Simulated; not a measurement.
# Magnetic state of SrMn2As2 from several starts

Wanted: the moments of SrMn2As2 and the energy of each order that was tried.

Main program and level: unnamed code; PBEsol; plane-wave spin-polarised DFT, collinear, default PAW files, self-consistent single point.

**Measured values to reproduce.**

For SrMn2As2, trigonal, corrugated honeycomb Mn layers (Sn-flux-grown single crystal, equal domain populations assumed, 5 K), “Collinear antiferromagnetism in trigonal SrMn2As2 revealed by single-crystal neutron diffraction” (2016, arxiv:1605.02004) gives, by single-crystal neutron diffraction: moment (ordered moment per Mn, in the ab plane) 3.6 ± 0.2 μB [depends on averaging over magnetic domains with moments taken along high-symmetry …].

This is a report of a sequence of runs, with most program output left out.

**1. The structure**

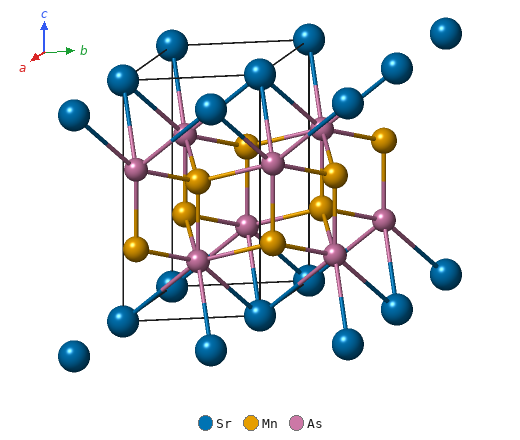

Start, viewed slightly off an axis; strontium blue, manganese orange, arsenic pink. 2×2×1 cells are drawn. Bonds to atoms that aren't drawn are left out. Some periodic images of atoms are drawn too.

**2. Start 1: ferro ++**

The density is converged from the given moments; the state reached depends on that start.

All moments start parallel, the simplest order.

The input, input.yaml:

```yaml
crystal:
  lattice:
    - [4.0763099881, 0.0, 0.0]
    - [-2.0381549941, 3.5301880034, 0.0]
    - [0.0, 0.0, 7.351467]
  atoms:
    - { symbol: Sr, position: [0.0, 0.0, 0.0] }
    - { symbol: Mn, position: [0.66666667, 0.33333333, 0.387683], spin: 3.5 }
    - { symbol: Mn, position: [0.33333333, 0.66666667, 0.612317], spin: 3.5 }
    - { symbol: As, position: [0.66666667, 0.33333333, 0.717957] }
    - { symbol: As, position: [0.33333333, 0.66666667, 0.282043] }
magnetization:
  spin_polarized: true
kpoints:
  mp_grid: { grid: [12, 12, 6] }
hamiltonian:
  xc: pbesol
scf:
  occupations: { method: fermi_dirac, width: 0.1 }
  lower_state_search: "off"
checkpoint:
  write: ground.run
  compress: false
  write_wavefunctions: false
  write_every: 100000
output:
  write_density: true
  write_potential: true
  elf: true
  volumetric_format: npy
```

On the command line:

```sh
$ dft run input.yaml --threads 4 --pin off --max-ram 15360MiB --backend cpu --events-out ev --progress --plain --runs-dir out
```

The job ended after 21 s (4 threads of Arm Neoverse V2, shared host; peak memory 0.9 GiB).

Site moment by atom:

```
atom  site moment (μB)
 Sr1              0.01
 Mn2              2.73
 Mn3              2.73
 As4             -0.09
 As5             -0.09
```

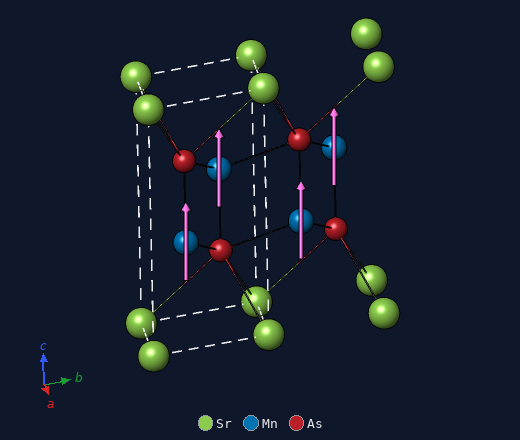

Site moment as arrows, the longest 2.73 μB. Up and down stand for the sign. Arrows give size and sign along the axis of quantisation, drawn up and down the page. Bonds to atoms that aren't drawn are left out. 1×2×1 cells are drawn. Some periodic images of atoms are drawn too.

The run ends ferromagnetic, with moments up to 2.73 μB.

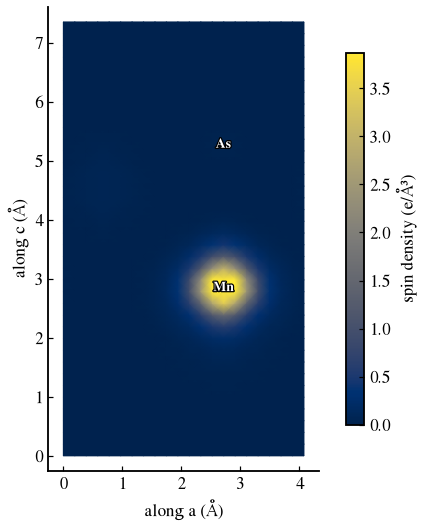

Spin density in the ac plane at fractional y = 0.333, with atoms of Mn and As within 0.2 Å of it.

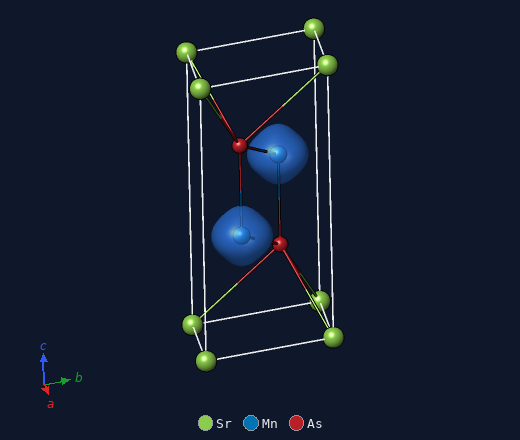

Surface of spin density = 0.31 e/Å³, which holds about 70 % of the integral of its size. Bonds to atoms that aren't drawn are left out.

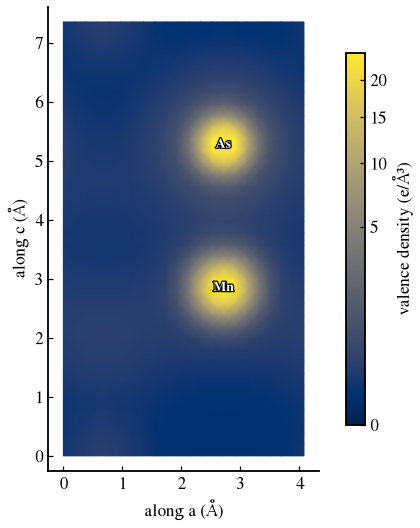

Valence density in the ac plane at fractional y = 0.333, with atoms of Mn and As within 0.2 Å of it. It is the smooth field of the valence electrons, not physical close to the nuclei. The colour scale is stretched toward low values.

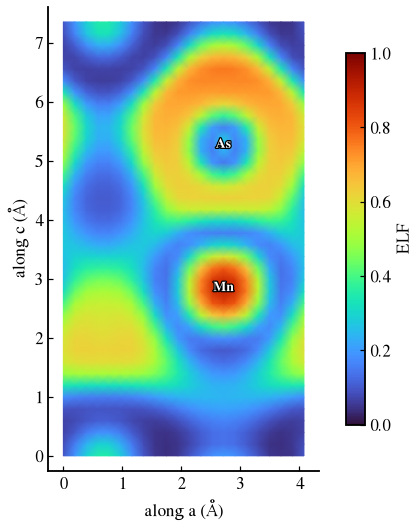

ELF in the ac plane at fractional y = 0.333, with atoms of Mn and As within 0.2 Å of it. It is the smooth field of the valence electrons, not physical close to the nuclei.

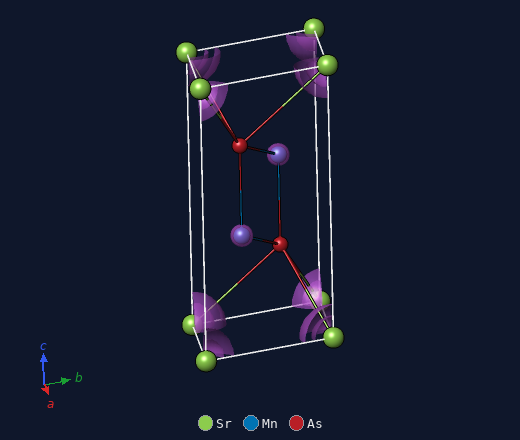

Surface of ELF = 0.82. Bonds to atoms that aren't drawn are left out.

**3. Order 2, typed as antiferro +−**

Now an order with opposed moments, at the same cutoff and smearing.

input.yaml, the sections that differ from step 2:

```yaml
crystal:
  lattice:
    - [4.0763099881, 0.0, 0.0]
    - [-2.0381549941, 3.5301880034, 0.0]
    - [0.0, 0.0, 7.351467]
  atoms:
    - { symbol: Sr, position: [0.0, 0.0, 0.0] }
    - { symbol: Mn, position: [0.66666667, 0.33333333, 0.387683], spin: 3.5 }
    - { symbol: Mn, position: [0.33333333, 0.66666667, 0.612317], spin: -3.5 }
    - { symbol: As, position: [0.66666667, 0.33333333, 0.717957] }
    - { symbol: As, position: [0.33333333, 0.66666667, 0.282043] }
# magnetization, kpoints, hamiltonian, scf, checkpoint: as in step 2
# output: removed
```

The job ended after 25 s (4 threads; peak memory 0.9 GiB).

Site moment by atom:

```
atom  site moment (μB)
 Sr1              0.00
 Mn2              3.26
 Mn3             -3.26
 As4              0.02
 As5             -0.02
```

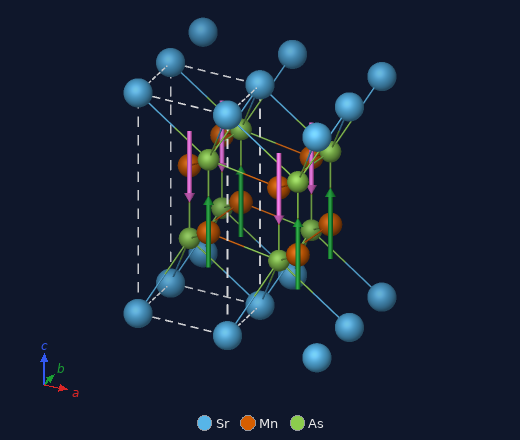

Site moment as arrows, the longest 3.26 μB. Up and down stand for the sign. Arrows give size and sign along the axis of quantisation, drawn up and down the page. The two directions have two colours. Bonds to atoms that aren't drawn are left out. 2×2×1 cells are drawn. Some periodic images of atoms are drawn too.

The run ends antiferromagnetic, with moments up to 3.26 μB, 97.1 meV an atom below the first run in free energy.

**4. Start 3: antiferro q=(0,0,1/2) +−−+**

Wavevectors q are in fractions of the reciprocal vectors of the first cell as typed.

This order needs a doubled cell of 10 atoms.

input.yaml, the sections that differ from step 3:

```yaml
crystal:
  lattice:
    - [4.0763099881, 0.0, 0.0]
    - [-2.0381549941, 3.5301880034, 0.0]
    - [0.0, 0.0, 14.702934]
  atoms:
    - { symbol: Sr, position: [0.0, 0.0, 0.0] }
    - { symbol: Sr, position: [0.0, 0.0, 0.5] }
    - { symbol: Mn, position: [0.66666667, 0.33333333, 0.1938415], spin: 3.5 }
    - { symbol: Mn, position: [0.66666667, 0.33333333, 0.6938415], spin: -3.5 }
    - { symbol: Mn, position: [0.33333333, 0.66666667, 0.3061585], spin: -3.5 }
    - { symbol: Mn, position: [0.33333333, 0.66666667, 0.8061585], spin: 3.5 }
    - { symbol: As, position: [0.66666667, 0.33333333, 0.3589785] }
    - { symbol: As, position: [0.66666667, 0.33333333, 0.8589785] }
    - { symbol: As, position: [0.33333333, 0.66666667, 0.1410215] }
    - { symbol: As, position: [0.33333333, 0.66666667, 0.6410215] }
kpoints:
  mp_grid: { grid: [12, 12, 3] }
# magnetization, hamiltonian, scf, checkpoint: as in step 3
```

Wall time 14 s (4 threads); peak memory 1.5 GiB; 55 s of CPU time.

Site moment by atom:

```
atom  site moment (μB)
 Sr1              0.00
 Sr2              0.00
 Mn3              3.27
 Mn4             -3.27
 Mn5             -3.27
 Mn6              3.27
 As7              0.02
 As8             -0.02
 As9             -0.02
As10              0.02
```

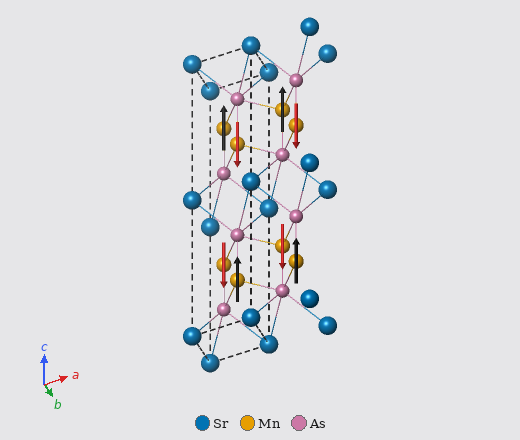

Site moment as arrows, the longest 3.27 μB. Up and down stand for the sign. Arrows give size and sign along the axis of quantisation, drawn up and down the page. The two directions have two colours. Bonds to atoms that aren't drawn are left out. 2×1×1 cells are drawn. Some periodic images of atoms are drawn too.

The run ends antiferromagnetic, with moments up to 3.27 μB, 93.3 meV an atom below the first run in free energy.

**5. Order 4, typed as antiferro q=(0,1/2,1/2) +−−+**

A self-consistent run from these starting moments shows which magnetic state they lead to.

The cell is doubled to 10 atoms to hold this order.

This run holds the same structure in another cell (b 4.076 → 8.153 Å, c 14.703 → 8.406 Å, α 90.0 → 61.0°, β 90.0 → 104.0°).

input.yaml, the sections that differ from step 4:

```yaml
crystal:
  lattice:
    - [4.0763099881, 0.0, 0.0]
    - [-4.0763099882, 7.0603760068, 0.0]
    - [-2.0381549941, 3.5301880034, 7.351467]
  atoms:
    - { symbol: Sr, position: [0.0, 0.0, 0.0] }
    - { symbol: Sr, position: [0.0, 0.5, 0.0] }
    - { symbol: Mn, position: [0.66666667, 0.972825165, 0.387683], spin: 3.5 }
    - { symbol: Mn, position: [0.66666667, 0.472825165, 0.387683], spin: -3.5 }
    - { symbol: Mn, position: [0.33333333, 0.027174835, 0.612317], spin: -3.5 }
    - { symbol: Mn, position: [0.33333333, 0.527174835, 0.612317], spin: 3.5 }
    - { symbol: As, position: [0.66666667, 0.807688165, 0.717957] }
    - { symbol: As, position: [0.66666667, 0.307688165, 0.717957] }
    - { symbol: As, position: [0.33333333, 0.192311835, 0.282043] }
    - { symbol: As, position: [0.33333333, 0.692311835, 0.282043] }
kpoints:
  mp_grid: { grid: [12, 12, 12] }
# magnetization, hamiltonian, scf, checkpoint: as in step 4
```

The job ended after 2.4 min (4 threads; peak memory 8.1 GiB).

The run ends antiferromagnetic, with moments up to 3.31 μB, 65.8 meV an atom below the first run in free energy.

**6. Start 5: antiferro q=(0,0,1/2) +−+−**

This order needs a doubled cell of 10 atoms.

input.yaml, the sections that differ from step 5:

```yaml
crystal:
  lattice:
    - [4.0763099881, 0.0, 0.0]
    - [-2.0381549941, 3.5301880034, 0.0]
    - [0.0, 0.0, 14.702934]
  atoms:
    - { symbol: Sr, position: [0.0, 0.0, 0.0] }
    - { symbol: Sr, position: [0.0, 0.0, 0.5] }
    - { symbol: Mn, position: [0.66666667, 0.33333333, 0.1938415], spin: 3.5 }
    - { symbol: Mn, position: [0.66666667, 0.33333333, 0.6938415], spin: -3.5 }
    - { symbol: Mn, position: [0.33333333, 0.66666667, 0.3061585], spin: 3.5 }
    - { symbol: Mn, position: [0.33333333, 0.66666667, 0.8061585], spin: -3.5 }
    - { symbol: As, position: [0.66666667, 0.33333333, 0.3589785] }
    - { symbol: As, position: [0.66666667, 0.33333333, 0.8589785] }
    - { symbol: As, position: [0.33333333, 0.66666667, 0.1410215] }
    - { symbol: As, position: [0.33333333, 0.66666667, 0.6410215] }
kpoints:
  mp_grid: { grid: [12, 12, 3] }
# magnetization, hamiltonian, scf, checkpoint: as in step 5
```

Elapsed: 19 s, on 4 threads; peak memory 1.5 GiB.

The run ends antiferromagnetic, with moments up to 2.76 μB, 8.83 meV an atom below the first run in free energy.

**7. Order 6, typed as antiferro q=(0,1/2,1/2) +−+−**

The cell is doubled to 10 atoms to hold this order.

input.yaml, the sections that differ from step 6:

```yaml
crystal:
  lattice:
    - [4.0763099881, 0.0, 0.0]
    - [-4.0763099882, 7.0603760068, 0.0]
    - [-2.0381549941, 3.5301880034, 7.351467]
  atoms:
    - { symbol: Sr, position: [0.0, 0.0, 0.0] }
    - { symbol: Sr, position: [0.0, 0.5, 0.0] }
    - { symbol: Mn, position: [0.66666667, 0.972825165, 0.387683], spin: 3.5 }
    - { symbol: Mn, position: [0.66666667, 0.472825165, 0.387683], spin: -3.5 }
    - { symbol: Mn, position: [0.33333333, 0.027174835, 0.612317], spin: 3.5 }
    - { symbol: Mn, position: [0.33333333, 0.527174835, 0.612317], spin: -3.5 }
    - { symbol: As, position: [0.66666667, 0.807688165, 0.717957] }
    - { symbol: As, position: [0.66666667, 0.307688165, 0.717957] }
    - { symbol: As, position: [0.33333333, 0.192311835, 0.282043] }
    - { symbol: As, position: [0.33333333, 0.692311835, 0.282043] }
kpoints:
  mp_grid: { grid: [12, 12, 12] }
# magnetization, hamiltonian, scf, checkpoint: as in step 6
```

The job ended after 2.5 min (4 threads; peak memory 8.2 GiB; 9.8 min of CPU time).

The run ends antiferromagnetic, with moments up to 3.13 μB, 31.3 meV an atom below the first run in free energy.

**8. The states side by side**

Lowest of the starts tried; no proof of the ground state. Ranking, by row:

```
                 typed order        final state  order kept  energy over the lowest (meV an atom)  energy (meV a magnetic atom)  largest moment (μB)  net moment (μB a cell)  atoms
                antiferro +-  antiferromagnetic         yes                                     0                             0                3.262                       0      5
  antiferro q=(0,0,1/2) +--+  antiferromagnetic         yes                                 3.789                         9.471                 3.27                       0     10
antiferro q=(0,1/2,1/2) +--+  antiferromagnetic         yes                                 31.34                         78.36                3.305                       0     10
antiferro q=(0,1/2,1/2) +-+-  antiferromagnetic         yes                                 65.82                         164.6                3.134                       0     10
  antiferro q=(0,0,1/2) +-+-  antiferromagnetic         yes                                  88.3                         220.8                2.759                       0     10
                    ferro ++      ferromagnetic         yes                                 97.14                         242.8                2.729                   5.774      5
```

**9. Summary of results**

```
lowest state found                : antiferromagnetic (typed antiferro +−)
largest site moment in that state : 3.26 μB
net moment a cell in that state   : 0 μB
next state                        : antiferromagnetic, 9.47 meV a magnetic atom higher
```

In words: Of the runs that finished, the antiferromagnetic state from the start «antiferro +−» lies lowest, with moments up to 3.26 μB, 9.5 meV a magnetic atom below the next, another antiferromagnetic state. The moment on Mn2 and its copies runs from 2.73 to 3.31 μB over the orders, so it hangs on the order, and a model of rigid spins is rough.

To bear in mind: The k meshes of the cells are not all equivalent, which blurs small differences. Only free energies at a smearing of 0.1 eV are compared; with states at the Fermi level the differences shift at zero width. Only 6 distinct end states were reached, which is no proof of the ground state: further patterns and wavevectors are not in the ranking. Computed site moments are spin alone, inside a sphere; measured ones hold the orbital part as well. The cell is a computed entry of a database, at its computed volume; whether it is the phase that this substance takes at low temperature was not checked, so the results belong to this structure alone. The program's own search for lower states was off in the run that this rests on.

Computed beside measured:

| quantity | measured | PBEsol |
| --- | --- | --- |
| moment (Mn) (μB) | 3.6 | 3.26 (-9.4 %) |

Measured values from arxiv:1605.02004 (2016).

Verdict: The moment is off by -9.4 %. No cell relaxation is part of this session.

[Logs and program files are shortened in this print: banners, set-up blocks, solver, clock and traceback lines can be left out without a mark of their own.]

[Logs are printed without paths, hosts, clocks, repeated set-up lines and the standing remarks that a program may print on its own settings, such as how far it seeks lower states.]

[Hosts, paths, dates, database ids (printed as entryN), source tags and the programs' standing remarks are cut or masked in the printed files.]

[Where a cell is said to come from a database of computed structures, the database is the Materials Project.]
